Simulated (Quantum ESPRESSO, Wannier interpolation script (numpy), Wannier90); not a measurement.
# Mo: intrinsic spin Hall effect, part 2 of 2

How well does Mo turn a charge current into a spin current?

Quantum ESPRESSO and Wannier90; PBE, plane waves, spinors with spin–orbit coupling; Wannier interpolation.

So far. Step 2 (SCF on spinors): The run, held to time reversal, converged; its Fermi energy lies at 21.43 eV on this program's zero.

### Step 7. Check of the interpolation

Level of this step: PBE plane-wave DFT on spinors with spin-orbit coupling, PseudoDojo norm-conserving fully relativistic potentials; Wannier interpolation (Wannier90).

Before any sum the model is held against the path.

File w.win:

```
(the same file with)
geninterp = true
```

Run with:

```
$ OMP_NUM_THREADS=1 postw90.x w > geninterp.out
```

The log of the run:

```text
[excerpt: banners, tables of k-points and intermediate centres left out]
                                    SYSTEM
                                    ------
                              Lattice Vectors (Ang)
                    a_1    -1.573415   1.573415   1.573415
                    a_2     1.573415  -1.573415   1.573415
                    a_3     1.573415   1.573415  -1.573415
                   Unit Cell Volume:      15.58080  (Ang^3)
                        Reciprocal-Space Vectors (Ang^-1)
                    b_1    -0.000000   1.996671   1.996671
                    b_2     1.996671  -0.000000   1.996671
                    b_3     1.996671   1.996671   0.000000
 *----------------------------------------------------------------------------*
 |   Site       Fractional Coordinate          Cartesian Coordinate (Ang)     |
 +----------------------------------------------------------------------------+
 | mo   1   0.00000   0.00000   0.00000   |    0.00000   0.00000   0.00000    |
 *----------------------------------------------------------------------------*
 *-------------------------------- POSTW90 -----------------------------------*
 |  Number of Wannier Functions               :                18             |
 |  Number of electrons per state             :                 1             |
 |  Scissor shift applied to conduction bands :             0.000             |
 |  Number of valence bands                   :       not defined             |
 |  Fermi energy (eV)                         :             0.000             |
 |  Output verbosity (1=low, 5=high)          :                 1             |
 |  Timing Level (1=low, 5=high)              :                 1             |
 |  Optimisation (0=memory, 3=speed)          :                 3             |
[... cut ...]
 |  Global interpolation k-points defined     :                 F             |
 *----------------------------------------------------------------------------*
 *----------------------------------------------------------------------------*
 *------------------------Generic Band Interpolation--------------------------*
 |  Compute Properties at given k-points      :                 T             |
 |  Calculate band gradients                  :                 F             |
 |  Write data into a single file             :                 T             |
 *----------------------------------------------------------------------------*
 *---------------------------------- K-MESH ----------------------------------*
 +----------------------------------------------------------------------------+
 |                    Distance to Nearest-Neighbour Shells                    |
 |                    ------------------------------------                    |
 |          Shell             Distance (Ang^-1)          Multiplicity         |
 |          -----             -----------------          ------------         |
 +----------------------------------------------------------------------------+
 | The b-vectors are chosen automatically                                     |
 | The following shells are used:                       1                     |
 +----------------------------------------------------------------------------+
 |                        Shell   # Nearest-Neighbours                        |
 |                        -----   --------------------                        |
 |                          1              12                                 |
 +----------------------------------------------------------------------------+
 | Completeness relation is fully satisfied [Eq. (B1), PRB 56, 12847 (1997)]  |
 +----------------------------------------------------------------------------+
 |                  b_k Vectors (Ang^-1) and Weights (Ang^2)                  |
 |                  ----------------------------------------                  |
 |            No.         b_k(x)      b_k(y)      b_k(z)        w_b           |
 |            ---        --------------------------------     --------        |
 +----------------------------------------------------------------------------+
 |                           b_k Directions (Ang^-1)                          |
 |                           -----------------------                          |
 |            No.           x           y           z                         |
 |            ---        --------------------------------                     |
 +----------------------------------------------------------------------------+
 Reading restart information from file w.chk :
 written on   at 21:44:36 ... done
 *---------------------------------------------------------------------------*
 |                      Generic Band Interpolation routines                  |
 *---------------------------------------------------------------------------*
 |                                All done.                                  |
 *---------------------------------------------------------------------------*
 All done: postw90 exiting
```

Wannier model against the run's bands. Electronic bands along the path, in eV, zero at the Fermi level; # counts the bands kept:

```csv
point,#3,#4,#5,#6,#7,#8,#9,#10
Γ,-1.39,-1.39,-1.39,-1.39,-1.25,-1.25,1.70,1.70
H,-5.44,-5.44,3.96,3.96,3.96,3.96,4.16,4.16
N,-3.39,-3.39,1.65,1.65,1.72,1.72,2.36,2.36
Γ,-1.39,-1.39,-1.39,-1.39,-1.25,-1.25,1.70,1.70
P,-2.62,-2.62,-2.62,-2.62,2.48,2.48,2.48,2.48
H,-5.44,-5.44,3.96,3.96,3.96,3.96,4.16,4.16
```

The same for DFT:

```csv
point,#3,#4,#5,#6,#7,#8,#9,#10
Γ,-1.39,-1.39,-1.39,-1.39,-1.25,-1.25,1.70,1.70
H,-5.44,-5.44,3.96,3.96,3.96,3.96,4.16,4.16
N,-3.39,-3.39,1.65,1.65,1.72,1.72,2.36,2.36
Γ,-1.39,-1.39,-1.39,-1.39,-1.25,-1.25,1.70,1.70
P,-2.56,-2.56,-2.56,-2.56,2.48,2.48,2.48,2.48
H,-5.44,-5.44,3.96,3.96,3.96,3.96,4.16,4.16
```

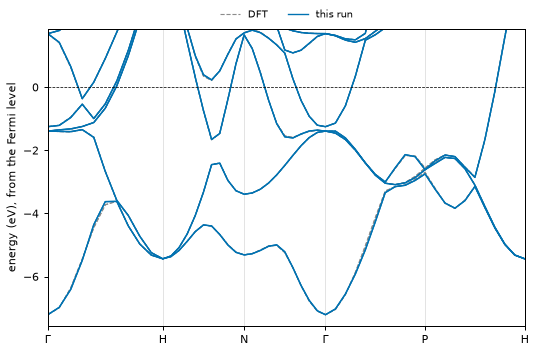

Electronic bands along the path; dashed: DFT.

This step gave:

```
miss along the path near the Fermi energy, r.m.s.  : 0.0094 eV
miss along the path near the Fermi energy, largest : 0.0429 eV
```

### Step 8. Sums over the zone

The spin Berry curvature peaks sharply where spin–orbit coupling splits states near the Fermi energy, so the sum is repeated on finer meshes, and a temperature smooths the occupation step.

A script takes Wannier90's subspace and gauge as they are, with no iterations of its own, and reads the exact spin matrices. Pairs of states closer than 0.02 eV are damped in the spin and orbital sums (the key broadening serves the optics alone). Meshes are rounded to multiples of the Wannier mesh, and the results are averaged over the point group, which imposes its zeros and equalities. 

File berry.in:

```
seed = w
model = wannier90
reduce_mesh = true
fermi_energy = 21.43306
temperature = 300
threads = 4
electrons = 6
meshes = 42 42 42  96 96 96  144 144 144
outer_window = 14.02 62.33
frozen_window = 14.02 24.43
broadening = 0.1
```

Run with:

```
$ python berry.py berry.in
```

The log of the run:

```text
Wannier interpolation of Berry-phase quantities

 bands 38, functions 18, k-points 216 (6 6 6), neighbours 12
 states in the outer window: 30 to 36; frozen: 4 to 12
 subspace: Omega_I = 16.4686 A^2 [...]; least singular value of the projections 5.23e-02; [...]; share on the trial orbitals 0.9799
 total spread 27.7936 A^2
   n      centre (A)                     spread (A^2)
   1    0.0000    0.0000    0.0000     2.2153
   2    0.0000    0.0000    0.0000     2.2153
   3    0.0000    0.0000    0.0000     2.2949
   4    0.0000    0.0000    0.0000     2.2949
   5    0.0000    0.0000    0.0000     2.2949
   6    0.0000    0.0000    0.0000     2.2949
[...]
sums are averaged over 96 operations of the point group (48 with time reversal)
 Fermi level of the model for 6 electrons at 300 K: 21.4826 eV (+50 meV from the typed one)
 model ready after 4 s

 anomalous Hall conductivity at the Fermi level (S/cm)
   mesh            T = 0: yz          zx          xy    |  T: yz          zx          xy       seconds   points summed
   42   42   42          0.0         0.0         0.0  |         0.0         0.0         0.0       8.2     74088
   96   96   96          0.0         0.0         0.0  |         0.0         0.0         0.0       3.9     31320
  144  144  144          0.0         0.0         0.0  |         0.0         0.0         0.0      10.1     89208
 mesh 42 42 42: spin Hall z:xy x:yz y:zx    -260.3    -260.3    -260.3; orbital    5268.7    5268.7    5268.7; Nernst   0.000   0.000   0.000
 mesh 96 96 96: spin Hall z:xy x:yz y:zx    -262.2    -262.2    -262.2; orbital    5271.4    5271.4    5271.4; Nernst   0.000   0.000   0.000
 mesh 144 144 144: spin Hall z:xy x:yz y:zx    -262.9    -262.9    -262.9; orbital    5269.8    5269.8    5269.8; Nernst   0.000   0.000   0.000
 largest part removed by the averaging on the shifted mesh 42 42 42 (noise of model and mesh): ahc 0, shc 4, ohc 65

 at the Fermi level, T = 300 K: states below 6.001, density of states 0.581 /eV a cell
[...]
plasma energies xx yy zz (eV):    8.483    8.483    8.483
[...]
spin Hall conductivity ((hbar/e) S/cm); rows current, columns field
   x         0.0        0.0        0.0
             0.0        0.0     -262.9
             0.0      262.9        0.0
   y         0.0        0.0      262.9
             0.0        0.0        0.0
          -262.9        0.0        0.0
   z         0.0     -262.9        0.0
           262.9        0.0        0.0
             0.0        0.0        0.0
 orbital (atom-centred) Hall conductivity ((hbar/e) S/cm); rows current, columns field
   x         0.0        0.0        0.0
             0.0        0.0     5269.8
             0.0    -5269.8        0.0
   y         0.0        0.0    -5269.8
             0.0        0.0        0.0
          5269.8        0.0        0.0
   z         0.0     5269.8        0.0
         -5269.8        0.0        0.0
             0.0        0.0        0.0
[...]
done after 26 s
```

Run time: 26 s. Hardware: 4 threads; peak memory 0.33 GiB.

Counting electrons on the dense mesh moves the Fermi energy by +50 meV from the typed one; the mesh and smearing of the self-consistent run and the miss of the model all enter. All sums of the script use the moved value.

The model follows the run's bands within 1.5 eV of the Fermi energy to 9.4 meV r.m.s. and 43 meV at worst, inside the 50 and 400 meV that were set as limits.

On the meshes from coarse to fine the spin Hall component z:xy at 300 K reads -260, -262 and -263 (hbar/e) S/cm. The last step changes it by under 1 %, so at the Fermi energy the sum has settled for this model.

T = 300 K, mesh [144, 144, 144]. Spin Hall conductivity, z:xy = x:yz = y:zx against shift of the Fermi energy, zero at the neutral filling:

```csv
shift of the Fermi energy (eV),"spin Hall conductivity, z:xy = x:yz = y:zx ((hbar/e) S/cm)"
-1.50,-287
-1.25,-354
-1.00,-404
-0.75,-356
-0.50,-317
-0.25,-281
0.00,-263
0.25,-244
0.50,-223
0.75,-209
1.00,-190
1.25,-157
1.50,176
```

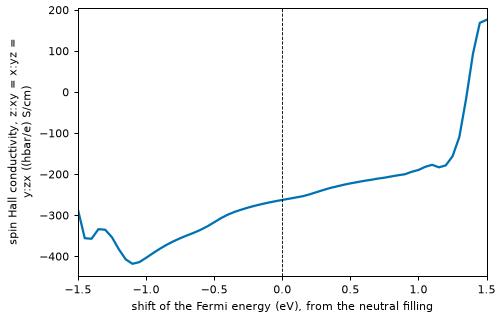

Spin Hall conductivity, z:xy = x:yz = y:zx, plotted against shift of the Fermi energy.

### Step 9. Spin Hall conductivity by postw90

postw90 gives one component by its own formula, as a check of size and sign.

File w.win:

```
(the same file with)
berry = true
berry_task = shc
shc_method = qiao
berry_kmesh = 30 30 30
shc_alpha = 1
shc_beta = 2
shc_gamma = 3
kubo_adpt_smr = false
kubo_smr_fixed_en_width = 0.02
fermi_energy_min = 20.4331
fermi_energy_max = 22.4331
fermi_energy_step = 0.1
```

Run with:

```
$ OMP_NUM_THREADS=1 mpirun -n 4 postw90.x w > shc.out
```

The log of the run:

```text
[excerpt: banners, tables of k-points and intermediate centres left out]
                                    SYSTEM
                                    ------
                              Lattice Vectors (Ang)
                    a_1    -1.573415   1.573415   1.573415
                    a_2     1.573415  -1.573415   1.573415
                    a_3     1.573415   1.573415  -1.573415
                   Unit Cell Volume:      15.58080  (Ang^3)
                        Reciprocal-Space Vectors (Ang^-1)
                    b_1    -0.000000   1.996671   1.996671
                    b_2     1.996671  -0.000000   1.996671
                    b_3     1.996671   1.996671   0.000000
 *----------------------------------------------------------------------------*
 |   Site       Fractional Coordinate          Cartesian Coordinate (Ang)     |
 +----------------------------------------------------------------------------+
 | mo   1   0.00000   0.00000   0.00000   |    0.00000   0.00000   0.00000    |
 *----------------------------------------------------------------------------*
 *-------------------------------- POSTW90 -----------------------------------*
 |  Number of Wannier Functions               :                18             |
 |  Number of electrons per state             :                 1             |
 |  Scissor shift applied to conduction bands :             0.000             |
 |  Number of valence bands                   :       not defined             |
 |  Fermi energy     :      21 steps from   20.433 to   22.433 eV             |
 |  Output verbosity (1=low, 5=high)          :                 1             |
 |  Timing Level (1=low, 5=high)              :                 1             |
 |  Optimisation (0=memory, 3=speed)          :                 3             |
[... cut ...]
 +----------------------------------------------------------------------------+
 | Completeness relation is fully satisfied [Eq. (B1), PRB 56, 12847 (1997)]  |
 +----------------------------------------------------------------------------+
 |                  b_k Vectors (Ang^-1) and Weights (Ang^2)                  |
 |                  ----------------------------------------                  |
 |            No.         b_k(x)      b_k(y)      b_k(z)        w_b           |
 |            ---        --------------------------------     --------        |
 +----------------------------------------------------------------------------+
 |                           b_k Directions (Ang^-1)                          |
 |                           -----------------------                          |
 |            No.           x           y           z                         |
 |            ---        --------------------------------                     |
 +----------------------------------------------------------------------------+
 Reading restart information from file w.chk :
 written on   at 21:44:36 ... done
 Reading overlaps from w.mmn in get_AA_R
 Reading spin matrices from w.spn in get_SS_R : Created
 Reading spin matrices from w.spn in get_SHC_R : Created
 Reading overlaps from w.mmn in get_SHC_R
 Properties calculated in module  b e r r y
   * Spin Hall Conductivity
     Qiao's SHC (Phys.Rev.B 98.214402)
     Fermi energy scan
 Calculation started
 Interpolation grid: 30 30 30
 Using fixed smearing
       fixed smearing width    0.020 eV
 Output data files related to Spin Hall conductivity:
   * w-shc-fermiscan.dat
 All done: postw90 exiting
```

T = 0 K, mesh [30, 30, 30]. Spin Hall conductivity, z:xy against shift of the Fermi energy, zero at the Fermi energy typed for the model:

```csv
shift of the Fermi energy (eV),"spin Hall conductivity, z:xy ((hbar/e) S/cm)"
-1.000,-396
-0.900,-399
-0.800,-331
-0.700,-395
-0.600,-324
-0.500,-308
-0.400,-243
-0.300,-180
-0.200,-326
-0.100,-276
0.000,-268
0.100,-222
0.200,-186
0.300,-268
0.400,-311
0.500,-254
0.600,-214
0.700,-175
0.800,-144
0.900,-129
1.000,-351
```

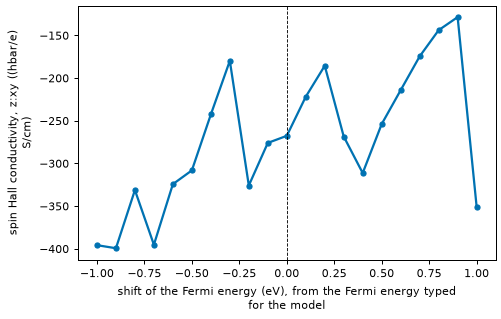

Spin Hall conductivity, z:xy, plotted against shift of the Fermi energy.

The scan is centred on the Fermi energy typed for the model. At zero temperature and on this coarse mesh it is a rough check: at zero shift it gives -268, and the dense sum at 300 K gave -263 for this component, at a Fermi energy moved by +50 meV.

### Step 10. By hand

The volume an atom is 15.58 Å³, and its cube root, d = 2.50 Å, serves as a length scale. One conductance quantum over that length gives (e²/h)/d = 3.874×10⁻⁵ S / 2.50×10⁻⁸ cm = 1550 S/cm. The computed -263 (ħ/e) × S/cm is -0.17 of that. For a sample with a resistivity of 50 μΩ cm (σ = 2×10⁴ S/cm, a value assumed for the example) the spin Hall angle, θ = (2e/ħ) σ_s/σ, would be 2 × -263/20000 = -2.6 %; authors who leave out the factor 2 quote half of that.

### Step 11. What came out

```yaml
spin_hall_conductivity_z_xy_spin_current_field_at_300_k: -263 (hbar/e) S/cm
wannier_functions: 18, miss along the path 9.4 meV r.m.s. near the Fermi energy
```

The spin Hall conductivity z:xy is -263 (hbar/e) S/cm. Along the transition series the intrinsic spin Hall conductivity tends to be negative up to about seven s and d electrons an atom and positive beyond, following the sign of L·S. This crystal has 6, and its sign follows the trend. Only the intrinsic part is computed; wherever there are carriers, scattering adds side-jump and skew parts of either sign.

[Logs and program files are shortened in this print: banners, set-up blocks, solver, clock and traceback lines can be left out without a mark of their own.]

[Logs are printed without paths, hosts, clocks, repeated set-up lines and the standing remarks that a program may print on its own settings, such as how far it seeks lower states.]

[Hosts, paths, dates, database ids (printed as entryN), source tags and the programs' standing remarks are cut or masked in the printed files.]

[Where a cell is said to come from a database of computed structures, the database is the Materials Project.]

[Lattice constants of own cells that a recipe calls measured were typed without a cited source.]

[This study's Quantum ESPRESSO runs used version 7.5.]
